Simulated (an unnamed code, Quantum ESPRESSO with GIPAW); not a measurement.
# How the field shapes the ¹⁷O line of B₂O₃

B₂O₃ (space group Cmc2₁, No. 36). Shieldings were computed by the GIPAW method with PBEsol in Quantum ESPRESSO, after the atoms had been relaxed in the given cell. The field gradients at the nuclei come from a PBEsol calculation by the unnamed code on the same atoms. ¹⁷O has spin 5/2. Drawn is its central transition under fast spinning, to second order in the quadrupolar coupling, with 2.9 ppm of broadening; dotted lines mark the isotropic shifts.

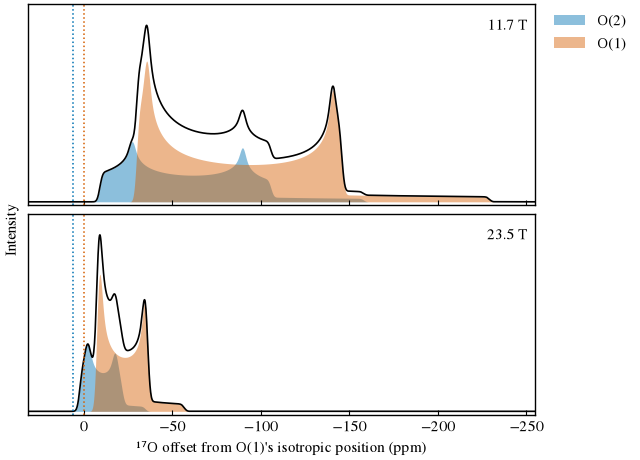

| site | neighbours | atoms in the computed cell | offset (ppm) | C_Q (MHz) | η |
| --- | --- | --- | --- | --- | --- |
| O(2) | the bridge B–O–B (angle 138°) | 2 | 5.9 | 7.04 | 0.20 |
| O(1) | three B at 1.50 to 1.51 Å | 4 | 0.0 | 8.35 | 0.05 |

The steps and horns of the line aren't separate sites; they belong to crystallites turned differently against the field. The second-order effect pulls the line to the right of its isotropic position, the centre of gravity of O(1) by 91.7 ppm at 11.7 T and by 22.7 ppm at 23.5 T. In ppm it falls with the square of the field, so the line also narrows by the same factor, 4.0.

Wall times in the study that this comes from, which may hold more runs than are used here (PBEsol, B2O3, 10 atoms, k-mesh 4×4×4), on shared hosts:

| program | run | cutoff | hardware | wall time |
| --- | --- | --- | --- | --- |
| unnamed code | SCF and fields at the nuclei | 420 eV | 4 threads of Arm Neoverse V1 | 1.7 s |

Each time is that of one step. Some steps read the files of earlier runs, which need not all be listed here.

[This study's Quantum ESPRESSO runs used a patched development version (8.0dev).]
